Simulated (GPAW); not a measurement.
# Near-edge structure at the I K edge of Ag3SI (Pm-3m), part 2 of 2

What does one-electron theory with a core hole give for the I K edge of Ag3SI (Pm-3m)?

GPAW 26.7.0; X-ray absorption from dipole matrix elements to empty bands, plane-wave PAW LDA.

So far. Step 2 (The field without a hole): The mesh shows a gap of 0.73 eV, so the hole is first treated in a charged cell, without the excited electron. Step 3 (Spectrum without a core hole, I atom 1): Main maxima below 26 eV (height): 6.2 eV (1.02) and 21.0 eV (1.24). A K edge sees empty p states on the absorber.

## (5) Spectrum with FCH, I atom 1

The holes are 6.9 Å apart. In GPAW the data set carries the hole's charge, so charge=0 means a charged cell and charge=-1 a neutral one. The excited electron is left out and a uniform background balances the charge. After the field has converged, empty bands are computed with the density fixed and the dipole matrix elements are summed.

Input file xas.py:

```python
import numpy as np
from ase import Atoms
from ase.parallel import parprint, paropen
from gpaw import GPAW, PW, FermiDirac, Mixer, MixerDif, setup_paths
from gpaw.test import gen
setup_paths.insert(0, '.')
gen('I', name='fch1s', xcname='LDA', corehole=(1, 0, 1), write_xml=True)
from gpaw.mpi import world
world.barrier()

atoms = Atoms('I2Ag6S2',
    cell=[[4.89, 0, 4.89],
     [0, 4.89, 4.89],
     [-4.89, 0, 4.89]],
    scaled_positions=[[0, 0, 0],
     [0.5, 0, 0.5],
     [0.5, 0, 0],
     [0, 0, 0.5],
     [0, 0.5, 0],
     [0.5, 0.5, 0.5],
     [0, 0.5, 0.5],
     [0.5, 0.5, 0],
     [0.25, 0.5, 0.75],
     [0.75, 0.5, 0.25]],
    pbc=True)
atoms.calc = calc = GPAW(legacy_gpaw=True, mode=PW(430, force_complex_dtype=True), xc='LDA', setups={0: 'fch1s'},
    kpts={'size': (4, 4, 4), 'gamma': True}, occupations=FermiDirac(0.02),
    charge=0, mixer=Mixer(0.1, 5, 50), maxiter=150,
    convergence={'density': 0.0001, 'eigenstates': 1e-6}, txt='scf.txt')
energy = atoms.get_potential_energy() + calc.get_reference_energy()
ef = calc.get_fermi_level()
out = dict(energy=energy, fermi=ef, forces=atoms.get_forces().tolist())
parprint(f'all-electron energy {energy:.4f} eV, Fermi level {ef:.4f} eV')
ev = np.array([[calc.get_eigenvalues(k, s) for k in range(len(calc.get_ibz_k_points()))] for s in range(calc.get_number_of_spins())])
out['homo'], out['lumo'], out['counts'] = ev[ev < ef].max(), ev[ev > ef].min(), sorted(set((ev < ef).sum((0, 2)).tolist()))
out['filled'] = (ev[:, 0] < ef).sum(1).tolist()

from ase.units import Ha
from gpaw.xas import dipole_matrix_elements
nb = int(calc.get_number_of_electrons() / 2) + 142
top, nb = nb, nb + 8 + nb // 12
nscf = calc.fixed_density(kpts={'size': (4, 4, 4), 'gamma': True}, nbands=nb,
    convergence={'bands': top, 'eigenstates': 5e-3}, maxiter=60, txt='nscf.txt')
cell = atoms.cell.array
ops = [cell.T @ U.T @ np.linalg.inv(cell.T) for U in nscf.wfs.kd.symmetry.op_scc]
filled = [64]  # bands filled in the ground state, by spin
E = np.arange(-6, 34, 0.1)
fwhm = np.interp(E, [4, 25], [10.6, 10.6])
Y, X, zero, highest = 0, 0, 1e9, 1e9
for spin in range(nscf.get_number_of_spins()):
    wfs = nscf.wfs
    mine = wfs.bd.get_slice()  # this rank's bands
    A = dipole_matrix_elements(wfs.setups[0])
    eps = np.zeros((wfs.kd.nibzkpts, nb))
    d = np.zeros((3, A.shape[1], wfs.kd.nibzkpts, nb), complex)
    for kpt in wfs.kpt_u:
        if kpt.s == spin and 0 in kpt.P_ani:
            eps[kpt.k, mine] = kpt.eps_n * Ha
            d[:, :, kpt.k, mine] = (kpt.weight * wfs.nspins / 2) ** 0.5 * np.inner(A, kpt.P_ani[0])
    world.sum(eps)
    world.sum(d)
    T = np.einsum('amkn,bmkn->abkn', d, d.conj()).real
    T = sum(np.einsum('ai,ijkn,bj->abkn', R, T, R) for R in ops) / len(ops)
    empty = np.ones_like(eps, bool) & (np.arange(nb) >= filled[spin])
    zero, highest = min(zero, eps[empty].min()), min(highest, eps[:, top - 1].min())
    lines = [(eps, T, empty)] if spin == 0 else lines + [(eps, T, empty)]
for eps, T, empty in lines:
    f = np.einsum('aakn->akn', T).reshape(3, -1)
    x = eps.ravel() - zero
    w = np.interp(x, E, fwhm) / 2.35482
    g = np.exp(-0.5 * ((E[:, None] - x) / w) ** 2) / (w * (2 * np.pi) ** 0.5)
    Y = Y + (f * empty.ravel()) @ g.T
    X = X + (f * ~empty.ravel()) @ g.T
out.update(E=E.round(2).tolist(), xas=Y.tolist(), xes=X.tolist(), zero=zero, valid=highest - zero, nk=len(eps), nb=nb)
for i in range(0, len(E), 10):
    parprint(f'{E[i]:7.2f}', *(f'{v:10.3e}' for v in Y[:, i]))
import json
with paropen('out.json', 'w') as f:
    json.dump(out, f)
```

Command:

```bash
$ OMP_NUM_THREADS=1 mpirun -n 4 gpaw python xas.py
```

Numbers of over 12 decimals in the logs are rounded to 6 here.

The program printed:

```text
Input parameters:
  convergence: {density: 0.0001,
                eigenstates: 1e-06}
  kpts: {gamma: True,
         size: (4, 4, 4)}
  maxiter: 150
  mixer: {backend: pulay,
          beta: 0.1,
          method: separate,
          nmaxold: 5,
          weight: 50}
  mode: {ecut: 430.0,
         force_complex_dtype: True,
         name: pw}
  occupations: {fixmagmom: False,
                name: fermi-dirac,
                width: 0.02}
  setups: {0: fch1s}

Initialize ...

[... PAW data sets ...]

Reference energy: -1241960.089926  # eV

Spin-paired calculation

[... convergence settings ...]
Symmetries present (total): 48
  [... symmetry matrices ...]

64 k-points: 4 x 4 x 4 Monkhorst-Pack grid + [1/8,1/8,1/8]
8 k-points in the irreducible part of the Brillouin zone
       k-points in crystal coordinates                weights
   0:     0.00000000    0.00000000    0.00000000          1/64
   1:     0.25000000    0.25000000    0.00000000          8/64
   2:     0.25000000    0.25000000    0.25000000          6/64
   3:     0.50000000    0.25000000    0.00000000         12/64
   4:     0.50000000    0.25000000    0.50000000          6/64
   5:     0.50000000    0.50000000    0.00000000          4/64
   6:     0.50000000    0.50000000    0.25000000         24/64
   7:     0.50000000    0.50000000    0.50000000          3/64

Wave functions: Plane wave expansion
  Cutoff energy: 430.000 eV
  Number of coefficients (min, max): 4693, 4766
  Pulay-stress correction: 0.000000 eV/Ang^3 (de/decut=0.000000)
  Using FFTW library
  Wavefunction extrapolation:
    Improved wavefunction reuse through dual PAW basis

Occupation numbers: Fermi-Dirac:
  width: 0.0200  # eV

Eigensolver
   Davidson(niter=2)

Densities:
  Coarse grid: 35*35*35 grid
  Fine grid: 70*70*70 grid
  Total Charge: 1.000000

Density mixing:
  Method: separate
  Backend: pulay
  Linear mixing parameter: 0.1
  old densities: 5
  Width of damping distribution: 1.1
  Damping of long wavelength oscillations: 50

[... Hamiltonian set-up ...]
Number of atoms: 10
Number of atomic orbitals: 88
Number of bands in calculation: 81
Number of valence electrons: 128
Bands to converge: occupied

... initialized

Initializing position-dependent things.

Density initialized from atomic densities
Creating initial wave functions:
  81 bands from LCAO basis set

         S     Ag    S

         Ag          Ag
             I

               Ag
       Ag          Ag

             I

Atomic positions and initial magnetic moments

Positions:
   0 I      0.000000    0.000000    0.000000    ( 0.0000,  0.0000,  0.0000)
   1 I      0.000000    0.000000    4.890000    ( 0.0000,  0.0000,  0.0000)
   2 Ag     2.445000    0.000000    2.445000    ( 0.0000,  0.0000,  0.0000)
   3 Ag    -2.445000    0.000000    2.445000    ( 0.0000,  0.0000,  0.0000)
   4 Ag     0.000000    2.445000    2.445000    ( 0.0000,  0.0000,  0.0000)
   5 Ag     0.000000    2.445000    7.335000    ( 0.0000,  0.0000,  0.0000)
   6 Ag    -2.445000    2.445000    4.890000    ( 0.0000,  0.0000,  0.0000)
   7 Ag     2.445000    2.445000    4.890000    ( 0.0000,  0.0000,  0.0000)
   8 S     -2.445000    2.445000    7.335000    ( 0.0000,  0.0000,  0.0000)
   9 S      2.445000    2.445000    7.335000    ( 0.0000,  0.0000,  0.0000)

Unit cell:
           periodic     x           y           z      points  spacing
  1. axis:    yes    4.890000    0.000000    4.890000    35     0.1613
  2. axis:    yes    0.000000    4.890000    4.890000    35     0.1397
  3. axis:    yes   -4.890000    0.000000    4.890000    35     0.1613

  Lengths:   6.915504   6.915504   6.915504
  Angles:   60.000000  90.000000  60.000000

Effective grid spacing dv^(1/3) = 0.1760

iter:   1   -54.058802
iter:   2   -52.796238   -1.67  -1.47
iter:   3   -51.354457   -1.59  -1.56
iter:   4   -51.371784   -3.44  -1.82
iter:   5   -51.330482c  -2.93  -1.84
iter:   6   -51.256589   -2.37  -2.30
iter:   7   -51.222707   -3.60  -2.42
iter:   8   -51.222503c  -5.23  -3.19
iter:   9   -51.222261c  -5.53  -3.23
iter:  10   -51.222236c  -5.82  -3.55
iter:  11   -51.222219c  -7.02c -3.76
iter:  12   -51.222224c  -6.91c -3.83
iter:  13   -51.222228c  -7.17c -4.05c

Converged after 13 iterations.

Dipole moment: (-0.000000, -0.000000, -0.000000) |e|*Ang

Energy contributions relative to reference atoms: (reference = -1241960.089926)

Kinetic:        -10.766498
Potential:      -11.447819
External:        +0.000000
XC:             -29.527668
Entropy (-ST):   -0.000000
Local:           +0.519758
SIC:             +0.000000
--------------------------
Free energy:    -51.222228
Extrapolated:   -51.222228

Showing only first 2 kpts
 Kpt  Band  Eigenvalues  Occupancy
  0    62      4.06448    2.00000
  0    63      4.06448    2.00000
  0    64      5.66608    0.00000
  0    65      7.02002    0.00000

  1    62      4.17928    2.00000
  1    63      4.52890    2.00000
  1    64      6.60690    0.00000
[...]
Fermi level: 5.34806

Gap: 0.672 eV
Transition (v -> c):
  (s=0, k=7, n=63, [0.50, 0.50, 0.50]) -> (s=0, k=0, n=64, [0.00, 0.00, 0.00])
Direct/indirect transitions are different
Direct gap: 0.957 eV
Transition at: (s=0, k=7, n=63, [0.50, 0.50, 0.50])

Forces in eV/Ang:
  0 I    -0.00000    0.00000    0.00000
  1 I     0.00000   -0.00000    0.00000
  2 Ag   -0.00000    0.00000   -0.00000
  3 Ag   -0.00000    0.00000   -0.00000
  4 Ag    0.00000   -0.00000   -0.00000
  5 Ag    0.00000   -0.00000    0.00000
  6 Ag   -0.00000   -0.00000    0.00000
  7 Ag    0.00000    0.00000    0.00000
  8 S     0.00000   -0.00000   -0.00000
  9 S    -0.00000    0.00000   -0.00000
Scalar-relativistic atomic LDA calculation for I (Iodine, Z=53)
Core hole in 1s state (1s occupation: 1.0)
750 radial gridpoints.
|------------------------------------------------|
|------------------------------------------------|
[... the atom generator's iteration count ...]

Energy contributions:
-------------------------
Kinetic:    +6122.337020
XC:          -158.436871
Potential: -11848.945590
-------------------------
Total:      -5885.045442

state      eigenvalue         ekin         rmax
-----------------------------------------------
1s^1.0 : -1235.479248  1558.881546        0.018
2s^2.0 :  -194.227676   332.768299        0.098
2p^6.0 :  -176.385834   315.932535        0.078
3s^2.0 :   -40.048578    97.717994        0.281
3p^6.0 :   -33.997316    91.257609        0.273
3d^10.0:   -24.456570    83.951423        0.226
4s^2.0 :    -7.509159    28.387027        0.665
4p^6.0 :    -5.547526    24.767986        0.694
4d^10.0:    -2.566635    18.548124        0.747
5s^2.0 :    -1.064829     5.303220        1.617
5p^5.0 :    -0.632163     3.671630        1.866
-----------------------------------------------
(units: Bohr and Hartree)

Generating PAW setup
Kinetic energy of the core from tauc = 6268.575214259689
Cutoffs:
rc(s)=2.200
rc(p)=2.200
rc(d)=2.200
rc(vbar)=1.980
rc(comp)=2.200
rc(nct)=2.200

Kinetic energy of the core states: 6093.372428
Charge: 1.0
Core electrons: 45.0
Valence electrons: 7.0
Pseudo-core charge: 1.386204
Shape function alpha=2.066
Pseudo-electron charge 9.516653
state    eigenvalue         norm
--------------------------------
5s(2) :    -1.064829     1.384043
*s    :    -0.064829
5p(5) :    -0.632163     1.072473
*p    :     0.367837
*d    :     0.000000
--------------------------------

Diagonalizing with gridspacing h=0.050

state   all-electron     PAW
-------------------------------
5s:      -1.064829    -1.065317
5p:      -0.632163    -0.632599
*d:                   -0.158254
*f:                   -0.020468
-------------------------------
all-electron energy -1242011.3122 eV, Fermi level 5.3481 eV
[...]
31.00  1.029e-08  1.029e-08  1.029e-08
  32.00  1.021e-08  1.021e-08  1.021e-08
  33.00  1.011e-08  1.011e-08  1.011e-08
```

It took 45 s on 4 MPI ranks of Intel Xeon Platinum 8375C at 2.90GHz (Ice Lake), shared host; peak memory 0.42 GiB.

The I K spectrum, I atom 1, full core hole (charged cell) (energy from the lowest empty level; intensity scaled to a mean of 1 over the first 20 eV):

| E (eV) | intensity |
| --- | --- |
| -2.0 | 0.32 |
| -0.5 | 0.46 |
| 1.0 | 0.61 |
| 2.5 | 0.74 |
| 4.0 | 0.84 |
| 5.5 | 0.90 |
| 7.0 | 0.92 |
| 8.5 | 0.93 |
| 10.0 | 0.95 |
| 11.5 | 1.00 |
| 13.0 | 1.08 |
| 14.5 | 1.16 |
| 16.0 | 1.24 |
| 17.5 | 1.30 |
| 19.0 | 1.34 |
| 20.5 | 1.34 |
| 22.0 | 1.32 |
| 23.5 | 1.28 |
| 25.0 | 1.23 |
| 26.5 | 1.19 |
| 28.0 | 1.15 |
| 29.5 | 1.12 |
| 31.0 | 1.10 |

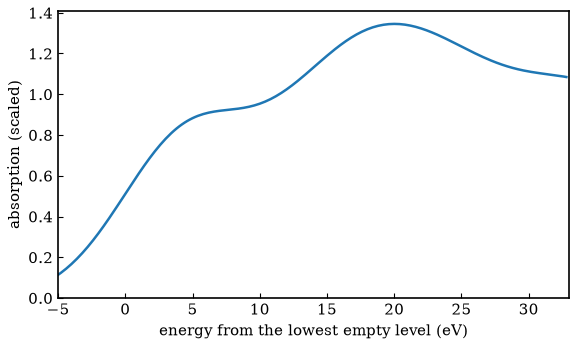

The I K edge, I atom 1, full core hole (charged cell): main maxima at 20.0 eV.

Main maxima below 27 eV (height): 20.0 eV (1.35). 

## (6) What the core hole does

Both curves are counted from their own zero, so only the shift of weight within the empty states shows.

| E (eV) | no hole | FCH |
| --- | --- | --- |
| -2.0 | 0.36 | 0.32 |
| -1.0 | 0.47 | 0.41 |
| 0.0 | 0.59 | 0.51 |
| 1.0 | 0.70 | 0.61 |
| 2.0 | 0.81 | 0.70 |
| 3.0 | 0.90 | 0.78 |
| 4.0 | 0.97 | 0.84 |
| 5.0 | 1.01 | 0.88 |
| 6.0 | 1.02 | 0.91 |
| 7.0 | 1.02 | 0.92 |
| 8.0 | 1.00 | 0.93 |
| 9.0 | 0.98 | 0.94 |
| 10.0 | 0.97 | 0.95 |
| 11.0 | 0.96 | 0.98 |
| 12.0 | 0.97 | 1.02 |
| 13.0 | 0.99 | 1.08 |
| 14.0 | 1.03 | 1.13 |
| 15.0 | 1.07 | 1.19 |
| 16.0 | 1.11 | 1.24 |
| 17.0 | 1.15 | 1.29 |
| 18.0 | 1.19 | 1.32 |
| 19.0 | 1.22 | 1.34 |
| 20.0 | 1.23 | 1.35 |
| 21.0 | 1.24 | 1.34 |
| 22.0 | 1.24 | 1.32 |
| 23.0 | 1.22 | 1.30 |
| 24.0 | 1.20 | 1.27 |
| 25.0 | 1.17 | 1.23 |
| 26.0 | 1.14 | 1.20 |
| 27.0 | 1.11 | 1.17 |
| 28.0 | 1.08 | 1.15 |
| 29.0 | 1.06 | 1.13 |
| 30.0 | 1.04 | 1.11 |
| 31.0 | 1.03 | 1.10 |
| 32.0 | 1.02 | 1.09 |

With each curve scaled to its own mean, the area from −2 to 6 eV with the hole is 5.4 against 6.1, and the centre of weight from −1 to 20 eV moves by +0.6 eV (first and strongest maxima below 20 eV: 6.2 eV (1.02) without the hole, no clear maximum with it): the weight at the onset falls, probably as the absorber's own filled states drop away from the neighbours' empty ones and mix less with them.

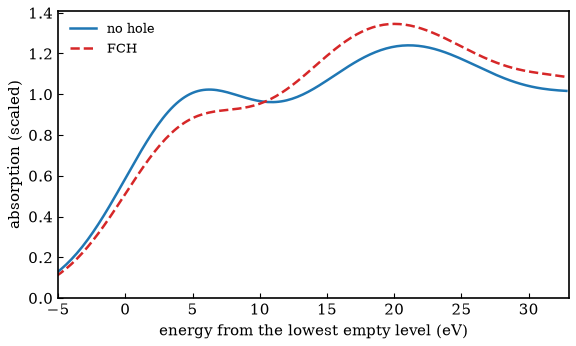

The I K edge with and without the core hole, each from its own zero; the highest intensity below 24 eV lies at 20.0 eV with the hole.

## (7) Summary of results

| Property | Result |
| --- | --- |
| absorber and edge | I K, atom 1 of the ground-state input (counted from 1) |
| surroundings | 12 Ag at 3.46 Å (cuboctahedral, site symmetry m-3m) |
| highest intensity below 24 eV | 20.0 eV above the zero, height 1.35 |

**Reading.** The I K edge of atom 1, with 12 Ag at 3.46 Å (cuboctahedral, site symmetry m-3m), has its highest intensity of the first 24 eV at 20.0 eV above the zero, 1.3 times the mean level of the first 20 eV (Gaussian full width 10.6 eV). With each curve scaled to its own mean, the area from −2 to 6 eV with the hole is 5.4 against 6.1, and the centre of weight from −1 to 20 eV moves by +0.6 eV (first and strongest maxima below 20 eV: 6.2 eV (1.02) without the hole, no clear maximum with it): the weight at the onset falls, probably as the absorber's own filled states drop away from the neighbours' empty ones and mix less with them. The script folds with a Gaussian, whereas the core hole's own line is a Lorentzian, so the onset is too steep and the first peak too high. Lifetime broadening is put in by hand, and intensities beyond about 20 eV depend on it and on the partial waves. The structure is a published determination, not relaxed.

[Banner, clock and machine lines of the logs are left out without a mark of their own.]

[Logs are printed without paths, hosts, clocks, repeated set-up lines and the standing remarks that a program may print on its own settings, such as how far it seeks lower states.]

[Hosts, paths, dates, database ids (printed as entryN), source tags and the programs' standing remarks are cut or masked in the printed files.]

[Lists of maxima count a maximum above −3 eV only where it reaches 4 % of the highest in the window and stands out from its surroundings by 2 % of it (1.5 % where it reaches 55 %); shoulders and weaker maxima are passed over, and of the rest the first, up to two pre-edge ones and the few strongest are named.]
